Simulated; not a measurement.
## AlN: single-point calculation

AlN (P6₃mc, 12 atoms in the cell), computed with DFT, PBE, plane waves, norm-conserving potentials, no spin polarisation.

The structure derives from a Materials Project entry.

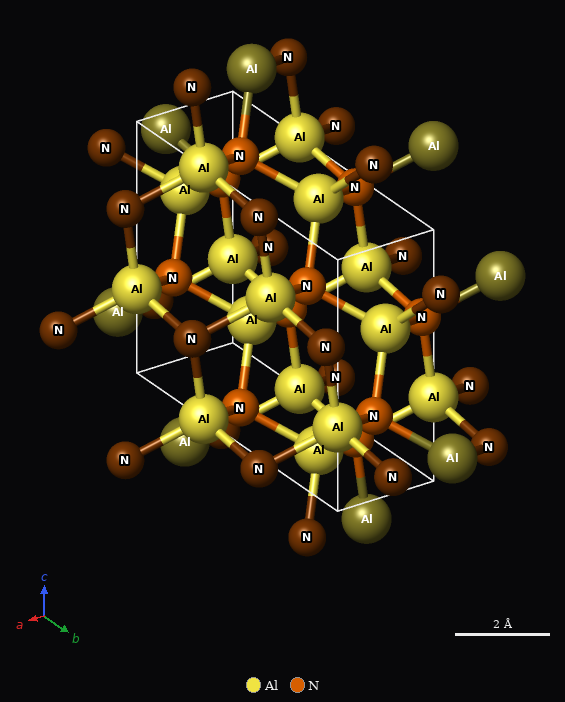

Figure 1. The structure as given in the input (ball-and-stick view of the cell of the calculation, seen slightly off an axis; neighbours outside the cell are drawn fainter).

The input:
```yaml
crystal:
  lattice:
    - [0.0, 0.0, -5.0180433217]
    - [-4.6953126297, -2.7108400107, 0.0]
    - [0.0, 5.4216800214, 0.0]
  atoms:
    - { symbol: Al, position: [0.5007657741, 0.3333333333, 0.3333333333] }
    - { symbol: Al, position: [0.5007657741, 0.6666666667, 1.0] }
    - { symbol: Al, position: [0.5007657741, 1.0, 0.6666666667] }
    - { symbol: Al, position: [0.0007657741, 0.6666666667, 0.6666666667] }
    - { symbol: Al, position: [0.0007657741, 1.0, 0.3333333333] }
    - { symbol: Al, position: [0.0007657741, 0.3333333333, 1.0] }
    - { symbol: "N", position: [0.1192342259, 0.3333333333, 0.3333333333] }
    - { symbol: "N", position: [0.1192342259, 0.6666666667, 1.0] }
    - { symbol: "N", position: [0.1192342259, 1.0, 0.6666666667] }
    - { symbol: "N", position: [0.6192342259, 0.6666666667, 0.6666666667] }
    - { symbol: "N", position: [0.6192342259, 1.0, 0.3333333333] }
    - { symbol: "N", position: [0.6192342259, 0.3333333333, 1.0] }
basis:
  ecutwfc: 420
kpoints:
  mp_grid: { grid: [6, 6, 6] }
hamiltonian:
  xc: pbe
  pseudopotentials: { kind: nc, accuracy: standard }
scf:
  occupations: { method: gaussian, width: 0.02 }
  n_extra_bands: 16
output:
  forces: true
  eigenvalues: true
  stress: true
accuracy: low
```

Launched with:
```bash
dft run input.yaml --threads 2 --pin off --max-ram 5120MiB --backend cpu --events-out ev --progress --plain --runs-dir out
```

Output:
```
Warning: basis.ecutwfc = 420 eV is below the records' recommended 1142.878222 eV, and the density's cutoff is lower with it unless basis.ecutrho_ratio is high enough to keep the records' density cutoff: compare with a run at a higher cutoff
settings of this run that can trade accuracy for cost: basis.ecutrho_ratio < 4; accuracy: low. Do not mix this run's numbers with those of runs without the same settings; the input reference describes each key
scf.n_extra_bands = 16 over 24 filled bands (N_el = 48.0): the run solves 40 bands
Engine: dft, x86_64-unknown-linux-gnu
Pseudopotentials: kind: nc
Pseudopotential: Al, nc, valence charge 3, recommended cutoff 544.227725 eV (normal), Al.nc.paw (PseudoDojo's, or run here from an input of PseudoDojo's; its table is named by hamiltonian.pseudopotentials.accuracy)
Pseudopotential: N, nc, valence charge 5, recommended cutoff 1142.878222 eV (normal), N.nc.paw (PseudoDojo's, or run here from an input of PseudoDojo's; its table is named by hamiltonian.pseudopotentials.accuracy)
Functional definition: PBE
  parameter kappa = 0.804
  parameter beta = 0.06672455060314922
  exchange = pbe_x(kappa = kappa, mu = beta*pi^2/3)
  correlation = pbe_c(beta = beta)
Crystal: 12 atoms, lattice volume = 127.742 Å³
Basis set: ecut = 420 eV, 2471 PW (Γ), exchange–correlation on 64×72×72 points (8 copies of the dense FFT grid, shifted against one another)
Bands: 40, of which v1, the nominal top of the filled ones, is band 24 counted from 1 (23 counted from 0)
Symmetry: 36 space group operations
Space group: P63mc (ITA 186), of the structure as read, at distance tolerance 5.0e-5 Å
k-points: 28 of 216 (time reversal used)
Non-local potential: Al, projectors of the file, l = 0: 2, l = 1: 2, l = 2: 2
Non-local potential: N, projectors of the file, l = 0: 2, l = 1: 2
Initial density: superposition of atomic densities (chi_scale 0.1, normalization cell, long waves kept (reshape's long-wave potential 0.00 eV rms))
Initial wavefunctions: pseudopotential atomic-orbital guess
Functional: x = pbe(κ = 0.804, μ = 0.2195149727645171), c = pbe(β = 0.06672455060314922)
SCF iter   1: F=—  HF=-2070.909129 eV  |F-HF|=—  |Δ(HF+E_count)|=         —  Δρ=1.10e-1  dr2=1.55e1  ethr=3.10e-3  ⟨swp⟩=6.3  Hψ=5359  notcnv=0  defer=47
preconditioner: auto → Resta (q_TF=auto, 2.318 Å⁻¹)  ε∞=3.4  [insulator: Δε(μ)=4.651 eV  Ē_g=14.768 eV  σ=0.020 eV  W_gap=1.00  n_scr=20 (ndim 8)  ℏωp=22.8 eV  f_vac=0.000  D(μ)=0.00/eV (n_scr^D=0)  ε∞_Penn≈3.4]
SCF iter   2: F=—  HF=-2067.037290 eV  |F-HF|=—  |Δ(HF+E_count)|=    3.87e0  Δρ=5.06e-2  dr2=1.77e0  ethr=3.10e-3  ⟨swp⟩=2.8  Hψ=2240  notcnv=0  defer=279
SCF iter   3: F=—  HF=-2066.818714 eV  |F-HF|=—  |Δ(HF+E_count)|=   2.19e-1  Δρ=1.85e-2  dr2=2.69e-1  ethr=3.10e-3  ⟨swp⟩=1.0  Hψ=841  notcnv=0  defer=279
SCF iter   4: F=—  HF=-2066.813226 eV  |F-HF|=—  |Δ(HF+E_count)|=   5.49e-3  Δρ=1.85e-3  dr2=2.19e-3  ethr=5.61e-4  ⟨swp⟩=2.8  Hψ=1405  notcnv=0  defer=279
SCF iter   5: F=—  HF=-2066.815956 eV  |F-HF|=—  |Δ(HF+E_count)|=   2.73e-3  Δρ=1.63e-4  dr2=2.52e-5  ethr=4.56e-6  ⟨swp⟩=2.0  Hψ=1526  notcnv=0  defer=279
SCF iter   6: F=—  HF=-2066.815313 eV  |F-HF|=—  |Δ(HF+E_count)|=   6.43e-4  Δρ=5.27e-5  dr2=1.58e-6  ethr=5.25e-8  ⟨swp⟩=2.0  Hψ=1778  notcnv=0  defer=279
SCF iter   7: F=—  HF=-2066.815315 eV  |F-HF|=—  |Δ(HF+E_count)|=   1.38e-6  Δρ=1.35e-5  dr2=1.07e-7  ethr=2.08e-10  ⟨swp⟩=13.0  Hψ=6938  notcnv=0
SCF iter   8: F=-2066.815314 eV  HF=-2066.815314 eV  |F-HF|=2.24e-10  |Δ(HF+E_count)|=   3.44e-8  Δρ=2.40e-6  dr2=3.92e-9  ethr=2.08e-10  ⟨swp⟩=4.0  Hψ=3221  notcnv=0
SCF 1 converged in 8 iterations: F = -2066.815314 eV  dr2 = 3.92e-9
SCF converged after 8 iterations
Free energy (F): -2066.815314 eV
Harris-Foulkes:  -2066.815314 eV  (|F-HF|=2.24e-10)
Internal energy: -2066.815314 eV  (E = F + TS)
E sigma→0 (E₀):  -2066.815314 eV
Fermi energy:    9.024379 eV
--- Per-component energies (eV) ---
  E_band       = 82.425784
  E_kinetic    = 1251.943154
  E_local      = -1259.555450  (includes V_loc(G=0)·N_el)
  E_nonlocal   = -54.590521
  E_hartree    = 444.370379
  E_xc         = -684.829652
  E_vxc        = -744.111114  (∫ρ·V_xc dr)
  E_ewald      = -1764.153226
  E_smearing   = -0.000000  (= −TS)
  E_closure    = -0.000000  (closes the sum)
  Σ components = -2066.815314   (vs F -2066.815314, Δ=0.00e0)
--- Forces (eV/Å), atoms counted from 1 ---
  atom   1  Al     0.00000000    -0.00000000     0.00849617
  atom   2  Al     0.00000000    -0.00000000     0.00849617
  atom   3  Al     0.00000000    -0.00000000     0.00849617
  atom   4  Al    -0.00000000     0.00000000     0.00849617
  atom   5  Al     0.00000000     0.00000000     0.00849617
  atom   6  Al    -0.00000000     0.00000000     0.00849617
  atom   7  N      0.00000000    -0.00000000    -0.00863483
  atom   8  N      0.00000000    -0.00000000    -0.00863483
  atom   9  N      0.00000000    -0.00000000    -0.00863483
  atom  10  N     -0.00000000     0.00000000    -0.00863483
  atom  11  N     -0.00000000     0.00000000    -0.00863483
  atom  12  N     -0.00000000     0.00000000    -0.00863483
  max |Σ_I F_I| component: 8.32e-4 eV/Å
--- Stress (GPa, compression-positive) ---
        5.237141       0.000000       0.000000
        0.000000       5.237141      -0.000000
       -0.000000      -0.000000       4.592286
  P = ⅓ Tr σ = 5.0222 GPa (50.222 kbar)
--- Band table (eV; the first three rows and the last of 28) ---
  k-point 0: bands = ["-8.3483", "-6.3485", "-5.9955", "-5.9955", "-5.9955", "-5.9955", "1.0516", "2.2751", "2.2751", "3.2473", "3.2473", "3.2473", "3.2473", "4.5976", "4.5976", "4.6872", "4.6872", "4.6872", "4.6872", "6.2008", "6.2008", "6.8948", "6.8948", "7.1271", "10.9216", "12.0663", "12.0663", "13.4674", "15.5510", "15.5510", "16.7655", "16.7655", "16.7655", "16.7655", "17.7496", "18.0557", "18.0557", "18.5425", "18.5425", "18.5425"]
  k-point 1: bands = ["-8.2318", "-6.3517", "-6.2849", "-6.2447", "-5.8672", "-5.8148", "1.1912", "2.0394", "2.2689", "2.9804", "3.1801", "3.6101", "3.8060", "3.9397", "4.1597", "4.9515", "5.0307", "5.1250", "5.2880", "5.6826", "5.9404", "6.4316", "6.8649", "7.0955", "11.5234", "12.3199", "12.3772", "13.9714", "14.8748", "15.1953", "16.1939", "16.2316", "16.9014", "17.0588", "17.2333", "17.3000", "17.9018", "17.9650", "18.4060", "18.9417"]
  k-point 2: bands = ["-7.9009", "-6.8668", "-6.4284", "-6.1170", "-5.8610", "-5.7930", "1.6004", "1.7153", "2.7152", "2.9349", "2.9892", "3.1108", "3.8041", "4.4802", "4.6076", "4.6493", "4.8718", "5.2599", "5.5790", "5.9334", "5.9517", "5.9584", "6.6624", "6.9094", "12.6648", "12.7364", "13.2477", "13.4779", "14.6022", "15.0055", "15.3802", "15.5982", "15.9970", "16.1668", "16.6964", "17.3147", "17.6997", "17.7211", "18.6381", "18.6450"]
  k-point 27: bands = ["-6.5657", "-6.5657", "-6.5657", "-6.5657", "-6.5657", "-6.5657", "2.2741", "2.2741", "2.2741", "2.2741", "2.2741", "2.2741", "5.5008", "5.5008", "5.5008", "5.5008", "5.5008", "5.5008", "5.8108", "5.8108", "5.8108", "5.8108", "5.8108", "5.8108", "12.8689", "12.8689", "12.8689", "12.8689", "12.8689", "12.8689", "16.5229", "16.5229", "16.5229", "16.5229", "16.5229", "16.5229", "18.6470", "18.6470", "18.6470", "18.6470"]
settings of this run that can trade accuracy for cost: basis.ecutrho_ratio < 4; accuracy: low. Do not mix this run's numbers with those of runs without the same settings; the input reference describes each key
```

Key numbers:

- outcome: converged
- space group (tolerance 0.01 Å): P6₃mc (186)
- electrons treated: 48
- free energy: −2066.8153 eV
- Fermi energy: 9.024 eV
- gap on the k-point mesh: 3.79 eV
- pressure: 5.02 GPa
- largest force (length of the vector): 0.009 eV/Å
- hardware: 2 threads of Intel Xeon @ 2.50GHz (Skylake/Cascade Lake), 32 GiB of memory available, shared host
- wall time: 7.5 s (CPU time 14 s)
- peak memory: 0.38 GiB

Notes:

Settings chosen away from the usual ones: scf.n_extra_bands set to 16; accuracy set to low; hamiltonian.pseudopotentials set to {"kind": "nc", "accuracy": "standard"}. These settings are looser than, or depart from, a standard set-up, so the numbers are not reference values for this system. Warnings of the run: the cutoff is below the recommended one. The input asks for low accuracy.
